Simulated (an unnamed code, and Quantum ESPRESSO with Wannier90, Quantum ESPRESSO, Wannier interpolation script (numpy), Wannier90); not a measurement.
# NbRe: Hall conductivities by two programs

Aim: run one cell of NbRe through two programs and see how far the Hall conductivities agree.

Calculated with the unnamed code, and Quantum ESPRESSO with Wannier90; PBE, plane waves, spinors with spin–orbit coupling; Wannier interpolation.

## 1. Set-up

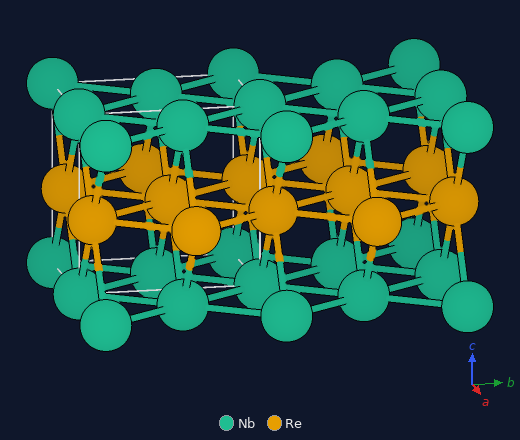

The starting structure, seen slightly off an axis (niobium teal, rhenium orange). 2×2×1 cells are drawn. This picture shows the conventional cell, with its axes. Some periodic images of atoms are drawn too.

The cell is taken from the Materials Project. The cell comes from a database of computed structures and need not be a phase that has been made.

## 2. The state with spin–orbit coupling, the unnamed code

Without spin–orbit coupling the spin Hall conductivity of a non-magnetic crystal vanishes, so the run uses two-component states. It also sets the energy scale for the windows of the Wannier step. A path through the zone is solved too, as a test for the model.

Contents of input.yaml:

```yaml
crystal:
  lattice:
    - [1.59335444, -2.2616819589, 0.0]
    - [1.59335444, 2.2616819589, 0.0]
    - [0.0, 0.0, 4.5302929985]
  atoms:
    - { symbol: Nb, position: [0.0, 0.0, 0.0] }
    - { symbol: Re, position: [0.5, 0.5, 0.5] }
kpoints:
  mp_grid: { grid: [8, 8, 5] }
  band_path:
    path:
      - [0.0, 0.0, 0.0]
      - [-0.5, 0.5, 0.0]
      - [-0.3740799846, 0.6259200154, 0.0]
      - [0.3740799846, 0.3740799846, 0.0]
      - [0.0, 0.0, 0.0]
      - [0.0, 0.0, 0.5]
    npoints: 15
scf:
  occupations: { method: fermi_dirac, width: 0.05 }
  n_extra_bands: 26
  max_iter: 120
hamiltonian:
  xc: pbe
  pseudopotentials: { kind: nc_fr }
magnetization:
  noncollinear: true
  spin_orbit: true
basis:
  ecutwfc: 890.0
output:
  write_bands: true
  eigenvalues: true
checkpoint:
  write: ck
```

Launch:

```console
dft run input.yaml --threads 2 --pin off --max-ram 6144MiB --backend cpu --events-out ev --progress --plain --runs-dir out
```

Numbers of over 12 decimals in the logs are rounded to 6 here.

What it wrote:

```text
Warning: basis.ecutwfc = 890 eV is below the records' recommended 1115.666836 eV, and the density's cutoff is lower with it unless basis.ecutrho_ratio is high enough to keep the records' density cutoff: compare with a run at a higher cutoff
scf.n_extra_bands = 26 over 28 filled bands (N_el = 28.0): the run solves 54 bands
Engine: dft, aarch64-unknown-linux-gnu
Pseudopotentials: kind: nc_fr
[...]
k-point 0: bands = [... 24 lower, 20.0564, 20.0564, 20.4613, 20.4613, 22.3934, 22.3934, 22.4620, 22.4620, ... 22 higher]
  k-point 1: bands = [... 24 lower, 20.1630, 20.1630, 20.4692, 20.4692, 21.2144, 21.2144, 22.3168, 22.3168, ... 22 higher]
  k-point 2: bands = [... 24 lower, 19.8454, 19.8454, 20.2359, 20.2359, 21.3918, 21.3918, 21.8143, 21.8143, ... 22 higher]
  k-point 62: bands = [... 24 lower, 19.5015, 19.5015, 20.9916, 20.9916, 21.9795, 21.9795, 22.8388, 22.8388, ... 22 higher]
[key lines of the parts left out:]
SCF converged after 8 iterations
Magnetization: |M| = 0.0000 μB,  M = (+0.0000, +0.0000, +0.0000) μB
Free energy (F): -4061.461210 eV
Fermi energy:    21.278440 eV
```

It took 41 s on 2 threads of Arm Neoverse V2, shared host; peak memory 0.63 GiB.

This step gave:

| Quantity | Value |
| --- | --- |
| Fermi energy | 21.28 eV |

The run, held to time reversal, converged; its Fermi energy lies at 21.28 eV on this program's zero.

The cutoff lies under the one recommended for these potentials, to save time; total energies need not be converged at it.

## 3. Overlaps and projections

The dense sums are done on a tight-binding model made from this coarse mesh. The frozen window covers the Fermi energy, where the model has to be best; the outer window reaches high to give the trial orbitals states to project on.

Trial orbitals: Nb 5s, Nb 5p, Nb 4d, Re 6s, Re 6p and Re 5d (36 spinor functions). The windows are counted from the Fermi energy of the run before: outer to 38.7 eV above it, frozen to 3.0 eV.

input.yaml, the sections that differ from step 2:

```yaml
kpoints:
  mp_grid: { grid: [8, 8, 5] }
checkpoint:
  read: ck
  post_process_only: true
output:
  wannier:
    kmesh: [5, 5, 3]
    projections:
      - { species: Nb, l: s, shell: 5 }
      - { species: Nb, l: p, shell: 5 }
      - { species: Nb, l: d, shell: 4 }
      - { species: Re, l: s, shell: 6 }
      - { species: Re, l: p, shell: 6 }
      - { species: Re, l: d, shell: 5 }
    seedname: w
    disentanglement: { window: [12.6, 59.94], frozen_window: [12.6, 24.28] }
# crystal, scf, hamiltonian, magnetization, basis: as in step 2
```

What it wrote:

```text
[...]
Nb: the file doesn't list 5p, so it is added from the neutral free atom
Re: the file doesn't list 6p, so it is added from the neutral free atom
[...]
Crystal: 2 atoms, lattice volume = 32.651 Å³
Basis set: ecut = 890 eV, 1947 PW (Γ)
Bands: 54, of which v1, the nominal top of the filled ones, is band 28 counted from 1 (27 counted from 0)
Symmetry: 8 space group operations + 8 with time reversal
[...]
--- Band table (eV; the first three rows and the last of 63) ---
  k-point 0: bands = [... 24 lower, 20.0564, 20.0564, 20.4613, 20.4613, 22.3934, 22.3934, 22.4620, 22.4620, ... 22 higher]
  k-point 1: bands = [... 24 lower, 20.1630, 20.1630, 20.4692, 20.4692, 21.2144, 21.2144, 22.3168, 22.3168, ... 22 higher]
  k-point 2: bands = [... 24 lower, 19.8454, 19.8454, 20.2359, 20.2359, 21.3918, 21.3918, 21.8143, 21.8143, ... 22 higher]
  k-point 62: bands = [... 24 lower, 19.5015, 19.5015, 20.9916, 20.9916, 21.9795, 21.9795, 22.8388, 22.8388, ... 22 higher]
[key lines of the parts left out:]
Magnetization: |M| = 0.0000 μB,  M = (+0.0000, +0.0000, +0.0000) μB
Free energy (F): -4061.461210 eV
Fermi energy:    21.278440 eV
```

It took 2 min on 2 threads; peak memory 1.1 GiB.

The run warns that some states missed the solver's threshold; the test on the path below shows whether that reached the model.

The run wrote the overlaps, projections and energies for the next step.

## 4. Sums over the zone

Now the model is summed over the zone. Several meshes show the convergence; the finer ones use the symmetry of the state to skip equivalent points.

A script picks the subspace from the projections, lowers the spread by a short descent, and takes spin and orbital operators from the orthonormalised projections. Pairs of states closer than 0.02 eV are damped in the spin and orbital sums (the key broadening serves the optics alone). Meshes are rounded to multiples of the Wannier mesh, and the results are averaged over the point group, which imposes its zeros and equalities. The tops of the windows are set anew from the energies on the Wannier mesh. The key l_leaves_out drops the listed p shells from the orbital operator. 

Contents of berry.in:

```
seed = w
model = projections
fermi_energy = 21.27844
temperature = 300
threads = 2
electrons = 12
meshes = 20 20 12  40 40 24  60 60 36
reduce_mesh = true
outer_window = 12.6 58.33
frozen_window = 12.6 24.28
subspace_iterations = 15
spread_steps = 150
start = atomic
l_leaves_out = 2 5  # p shells of the metals
broadening = 0.1
bands_file = bands.tsv
path = 0 0 0  -0.5 0.5 0  -0.37407998 0.62592002 0  0.37407998 0.37407998 0  0 0 0  0 0 0.5
check_window = 1.5
```

Launch:

```console
python berry.py berry.in
```

What it wrote:

```text
Wannier interpolation of Berry-phase quantities

 bands 86, functions 36, k-points 75 (5 5 3), neighbours 8
 states in the outer window: 60 to 68; frozen: 16 to 20
 subspace: Omega_I = 34.9788 A^2 after 15 iterations; least singular value of the projections 2.62e-02; spread descent 150 steps; share on the trial orbitals 0.9864
 total spread 42.5444 A^2
   n      centre (A)                     spread (A^2)
   1    0.8628    0.0010    0.0001     1.3495
   2   -0.8634    0.0003   -0.0004     1.3496
   3    0.0002   -0.6229   -0.6184     1.3394
   4    0.0000    0.6225    0.6180     1.3390
   5   -0.8629   -0.0009    0.0006     1.3494
   6    0.8629    0.0008   -0.0006     1.3490
[...]
sums are averaged over 16 operations of the point group (8 with time reversal)
 Fermi level of the model for 12 electrons at 300 K: 21.3234 eV (+45 meV from the typed one)

 bands on the path within 1.5 eV of the Fermi level: miss against the run's own, r.m.s. 32.7 meV, largest 127 meV (874 levels)
 model ready after 23 s

 anomalous Hall conductivity at the Fermi level (S/cm)
   mesh            T = 0: yz          zx          xy    |  T: yz          zx          xy       seconds   points summed
   20   20   12          0.0         0.0         0.0  |         0.0         0.0         0.0       6.0      4800
   40   40   24          0.0         0.0         0.0  |         0.0         0.0         0.0       9.7      7875
   60   60   36          0.0         0.0         0.0  |         0.0         0.0         0.0      28.7     22575
 mesh 20 20 12: spin Hall z:xy x:yz y:zx    -239.4    -407.3    -284.1; orbital    4172.8    3416.8    4928.5; Nernst   0.000   0.000   0.000
 mesh 40 40 24: spin Hall z:xy x:yz y:zx    -230.8    -391.4    -303.6; orbital    4175.7    3427.9    4984.2; Nernst   0.000   0.000   0.000
 mesh 60 60 36: spin Hall z:xy x:yz y:zx    -223.1    -389.8    -303.2; orbital    4161.9    3425.0    4991.8; Nernst   0.000   0.000   0.000
 largest part removed by the averaging on the shifted mesh 20 20 12 (noise of model and mesh): ahc 1, shc 14, ohc 27

 at the Fermi level, T = 300 K: states below 12.002, density of states 1.121 /eV a cell
[...]
plasma energies xx yy zz (eV):    6.688    7.149    7.179
[...]
spin Hall conductivity ((hbar/e) S/cm); rows current, columns field
   x         0.0        0.0        0.0
             0.0        0.0     -389.8
             0.0      362.8        0.0
   y         0.0        0.0      376.3
             0.0        0.0        0.0
          -303.2        0.0        0.0
   z         0.0     -223.1        0.0
           287.1        0.0        0.0
             0.0        0.0        0.0
 orbital (atom-centred) Hall conductivity ((hbar/e) S/cm); rows current, columns field
   x         0.0        0.0        0.0
             0.0        0.0     3425.0
             0.0    -4905.6        0.0
   y         0.0        0.0    -4598.6
             0.0        0.0        0.0
          4991.8        0.0        0.0
   z         0.0     4161.9        0.0
         -4549.0        0.0        0.0
             0.0        0.0        0.0
[...]
done after 68 s
```

Wall time 68 s (2 threads); peak memory 0.41 GiB.

Counting electrons on the dense mesh moves the Fermi energy by +45 meV from the typed one; the mesh and smearing of the self-consistent run and the miss of the model all enter. All sums of the script use the moved value.

The model follows the run's bands within 1.5 eV of the Fermi energy to 33 meV r.m.s. and 127 meV at worst, inside the 50 and 400 meV that were set as limits.

On the meshes from coarse to fine the spin Hall component z:xy at 300 K reads -239, -231 and -223 (hbar/e) S/cm. The last step changes it by about 3 %, in the same direction as the step before and not much less, so it is still drifting.

T = 300 K, mesh [60, 60, 36]. Table of spin Hall conductivity by shift of the Fermi energy, zero at the neutral filling; values in (hbar/e) S/cm:

```csv
shift of the Fermi energy (eV),z:xy,x:yz,y:zx
-1.4,-345,-182,-484
-1.2,-310,-526,-520
-1.0,-476,-534,-747
-0.8,-554,-514,-778
-0.6,-380,-254,-442
-0.4,-529,-247,-276
-0.2,-365,-389,-313
0.0,-223,-390,-303
0.2,-209,-360,-321
0.4,-304,-229,-358
0.6,-95.9,-81.1,-203
0.8,-33.9,35.5,-85.2
1.0,110,194,53.3
1.2,272,366,420
1.4,209,321,520
```

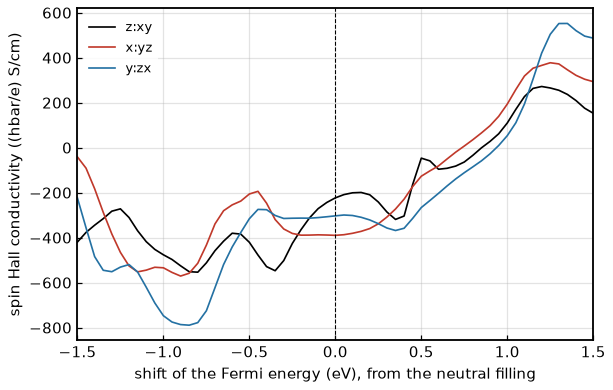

Spin Hall conductivity against shift of the Fermi energy.

## 5. Self-consistent run, Quantum ESPRESSO

The second program starts from the same cell.

Contents of scf.in:

```
&control
  calculation = 'scf', prefix = 'w', outdir = './tmp', pseudo_dir = './pseudo'
/
&system
  ibrav = 0, nat = 2, ntyp = 2
  ecutwfc = 70
  occupations = 'smearing', smearing = 'fd', degauss = 0.003675
  nbnd = 55
  noncolin = .true., lspinorb = .true.
/
&electrons
  conv_thr = 1e-09, mixing_beta = 0.4, mixing_mode = 'plain', electron_maxstep = 100
/
CELL_PARAMETERS angstrom
 1.59335444 -2.26168196 0.00000000
 1.59335444 2.26168196 0.00000000
 0.00000000 0.00000000 4.53029300
ATOMIC_SPECIES
 Nb 1.0 Nb.upf
 Re 1.0 Re.upf
ATOMIC_POSITIONS crystal
 Nb 0.00000000 0.00000000 0.00000000
 Re 0.50000000 0.50000000 0.50000000
K_POINTS automatic
 8 8 5 0 0 0
```

Launch:

```console
OMP_NUM_THREADS=1 mpirun -n 2 pw.x -nk 2 -in scf.in > scf.out
```

What it wrote:

```text
[excerpt: banner, timings and solver notes left out]
Program PWSCF v.7.5 starts
     bravais-lattice index     =            0
     lattice parameter (alat)  =       5.2281  a.u.
     unit-cell volume          =     220.3418 (a.u.)^3
     number of atoms/cell      =            2
     number of atomic types    =            2
     number of electrons       =        28.00
     number of Kohn-Sham states=           55
[...]
Called by electrons:
     Called by c_bands:
     Called by *egterg:
     Called by h_psi:
     General routines
     Parallel routines
=------------------------------------------------------------------------------=
   JOB DONE.
=------------------------------------------------------------------------------=
=------------------------------------------------------------------------------=
   JOB DONE.
=------------------------------------------------------------------------------=
[key lines of the parts left out:]
!    total energy              =    -298.51221574 Ry
the Fermi energy is    21.2789 ev
convergence has been achieved in   9 iterations
```

Read from the output:

| Quantity | Value |
| --- | --- |
| Fermi energy | 21.28 eV |

The run, held to time reversal, converged; its Fermi energy lies at 21.28 eV on this program's zero.

## 6. Non-self-consistent run

This interface needs every point of a uniform mesh, without symmetry, and many empty states for the outer window.

Contents of nscf.in:

```
&control
  calculation = 'nscf', prefix = 'w', outdir = './tmp', pseudo_dir = './pseudo', verbosity = 'low'
/
&system
  ibrav = 0, nat = 2, ntyp = 2
  ecutwfc = 70
  occupations = 'smearing', smearing = 'fd', degauss = 0.003675
  nbnd = 90
  noncolin = .true., lspinorb = .true.
  nosym = .true., noinv = .true.
/
&electrons
  conv_thr = 1e-09, mixing_beta = 0.4, mixing_mode = 'plain', electron_maxstep = 100, diago_full_acc = .true.
/
CELL_PARAMETERS angstrom
 1.59335444 -2.26168196 0.00000000
 1.59335444 2.26168196 0.00000000
 0.00000000 0.00000000 4.53029300
ATOMIC_SPECIES
 Nb 1.0 Nb.upf
 Re 1.0 Re.upf
ATOMIC_POSITIONS crystal
 Nb 0.00000000 0.00000000 0.00000000
 Re 0.50000000 0.50000000 0.50000000
K_POINTS crystal
75
 0.0000000000 0.0000000000 0.0000000000 0.01333333
 0.0000000000 0.0000000000 0.3333333333 0.01333333
 0.0000000000 0.0000000000 0.6666666667 0.01333333
 ... (the rest of the uniform mesh)
```

Launch:

```console
OMP_NUM_THREADS=1 mpirun -n 2 pw.x -nk 2 -in nscf.in > nscf.out
```

What it wrote:

```text
[excerpt: banner, timings and solver notes left out]
[banner, memory and clock lines left out]
     bravais-lattice index     =            0
     lattice parameter (alat)  =       5.2281  a.u.
     unit-cell volume          =     220.3418 (a.u.)^3
     number of atoms/cell      =            2
     number of atomic types    =            2
     number of electrons       =        28.00
     number of Kohn-Sham states=           90
     kinetic-energy cutoff     =      70.0000  Ry
     charge density cutoff     =     280.0000  Ry
[...]
44.2809  44.2809  45.9248  45.9248  47.9002  47.9002  48.8576  48.8576
    49.2076  49.2076  49.9376  49.9376  51.0502  51.0502  52.7274  52.7274
    54.1613  54.1613  54.9945  54.9945  55.4214  55.4214  55.8399  55.8399
    59.7634  59.7634  60.1714  60.1714  61.6438  61.6438  62.1872  62.1872
    63.6173  63.6173
     the Fermi energy is    21.4661 ev
     (compare with:    21.2789 eV, computed in scf)
     XML data file, pseudopotentials, collected wavefunctions
```

## 7. Overlaps, projections and spin matrices

Overlaps between neighbouring points give spreads and the position operator; the spin matrices serve the spin current.

Contents of pw2wan.in:

```
&inputpp
  outdir = './tmp', prefix = 'w', seedname = 'w'
  write_mmn = .true., write_amn = .true., write_spn = .true., spn_formatted = .true.
/
```

Launch:

```console
OMP_NUM_THREADS=1 mpirun -n 2 pw2wannier90.x -in pw2wan.in > pw2wannier90.out
```

What it wrote:

```text
[excerpt: banner, timings and solver notes left out]
[banner, memory and clock lines left out]
     Reading nscf_save data
     ./tmp/w.save/
     IMPORTANT: XC functional enforced from input :
     Exchange-correlation= PBE
                           (   1   4   3   4   0   0   0)
     Any further DFT definition will be discarded
     Please, verify this is what you really want
     Reading collected, re-writing distributed wavefunctions
      Spin CASE ( non-collinear )
  Wannier mode is: standalone
  -----------------
  *** Reading nnkp
  -----------------
[...]
0.000000    0.000000    0.000000  1  1  1    1.000000
[... cut ...]
  *** Compute  A projections
  Number of local k points =       75
  AMN calculated
  ---------------
  *** Compute  M
  ---------------
  Number of local k points =       75
  MMN calculated
  ------------------
  *** Compute  Spin
  ------------------
  Number of local k points =       75
  SPIN calculated
  *** Orbital terms are not computed
  *** SHC terms are not computed
  ----------------
  *** Write bands
  ----------------
  *** Plot info is not printed
  *** Parity info is not printed
  ------------
  *** Stop pp
  ------------
     Internal routines:
     Internal routines:
```

## 8. Wannier90

The subspace is chosen for smoothness across the zone with the frozen states kept; with no localisation steps the functions are the projections of the trial orbitals on that subspace.

Contents of w.win:

```
num_wann = 36
num_bands = 74
exclude_bands = 1-16
dis_win_max = 61.81
dis_froz_max = 24.28
dis_num_iter = 100
dis_conv_tol = 1e-7
dis_mix_ratio = 0.8
num_iter = 0
conv_tol = 1e-6
conv_window = 4
num_print_cycles = 50
guiding_centres = true
spinors = true
spn_formatted = true
write_u_matrices = true
begin projections
f=0.000000,0.000000,0.000000:s;p;d
f=0.500000,0.500000,0.500000:s;p;d
end projections
begin unit_cell_cart
ang
 1.59335444 -2.26168196 0.00000000
 1.59335444 2.26168196 0.00000000
 0.00000000 0.00000000 4.53029300
end unit_cell_cart
begin atoms_frac
Nb 0.00000000 0.00000000 0.00000000
Re 0.50000000 0.50000000 0.50000000
end atoms_frac
mp_grid = 5 5 3
begin kpoints
 0.0000000000 0.0000000000 0.0000000000
 0.0000000000 0.0000000000 0.3333333333
 0.0000000000 0.0000000000 0.6666666667
 ... (the rest of the uniform mesh)
end kpoints
```

Launch:

```console
OMP_NUM_THREADS=1 mpirun -n 2 wannier90.x w > wannier90.out
```

What it wrote:

```text
[excerpt: banners, tables of k-points and intermediate centres left out]
                                    SYSTEM
                                    ------
                              Lattice Vectors (Ang)
                    a_1     1.593354  -2.261682   0.000000
                    a_2     1.593354   2.261682   0.000000
                    a_3     0.000000   0.000000   4.530293
                   Unit Cell Volume:      32.65128  (Ang^3)
                        Reciprocal-Space Vectors (Ang^-1)
                    b_1     1.971685  -1.389051   0.000000
[...]
 All done: wannier90 exiting
```

Wannier90's subspace iteration was stopped at its cap, which is common practice; the check of the interpolation is the first test of the model.

This step gave:

```yaml
gauge_invariant_spread: 33.13 Å²
diagonal_spread: 0.002026 Å²
off_diagonal_spread: 23.04 Å²
total_spread: 56.17 Å²
```

Interpolated by postw90 (geninterp) along a path through the zone, the model misses the run's bands near the Fermi energy by 31 meV r.m.s. (146 meV at most).

[end of part 1 of 2]

[Logs and program files are shortened in this print: banners, set-up blocks, solver, clock and traceback lines can be left out without a mark of their own.]

[Logs are printed without paths, hosts, clocks, repeated set-up lines and the standing remarks that a program may print on its own settings, such as how far it seeks lower states.]

[Hosts, paths, dates, database ids (printed as entryN), source tags and the programs' standing remarks are cut or masked in the printed files.]

[Where a cell is said to come from a database of computed structures, the database is the Materials Project.]

[Lattice constants of own cells that a recipe calls measured were typed without a cited source.]
